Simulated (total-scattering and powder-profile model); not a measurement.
# TiGa: the same powder, randomly packed and textured

TiGa, tetragonal, space group P4/mmm (No. 123), a = 2.796 Å and c = 3.953 Å (computed by DFT). The lines were simulated for X-rays of 0.4138 Å, once for crystallites that point in all directions alike and once for a sample with a preferred orientation. Lines that stand closer than their width are drawn as one, and each pattern is scaled to its own strongest.

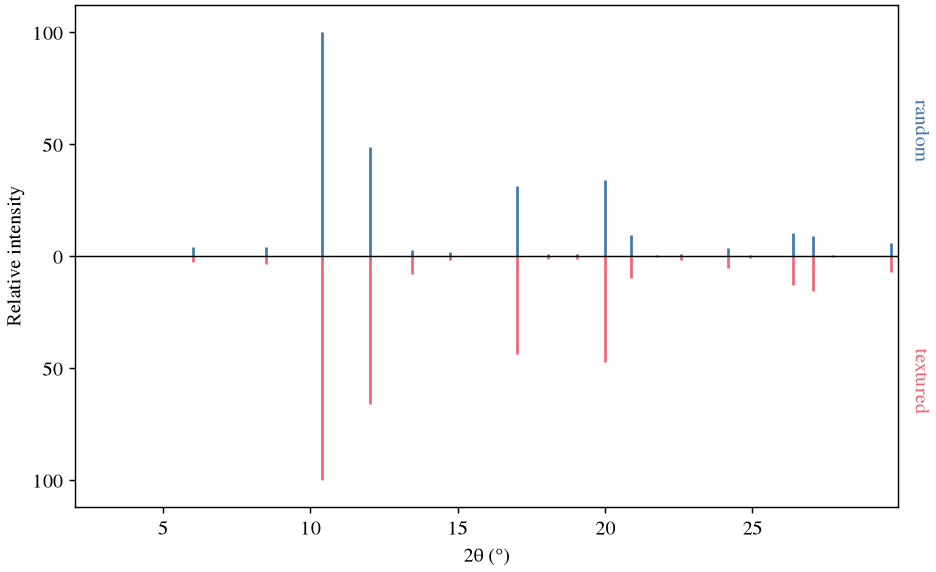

The clearest sign is the peak at 12.0°, (110) and (002): 49 % of the strongest in the random powder, 66 % in the textured one. The texture follows the March–Dollase function with parameter 0.5, under 1: crystallites lie mostly with (111) planes parallel to the sample's surface, as plates do, and reflections of planes near to them gain. All lines stay in place. Only the intensities mislead, for instance when they are used to find atomic positions or phase fractions. Whether TiGa takes this structure at room conditions isn't tested here.
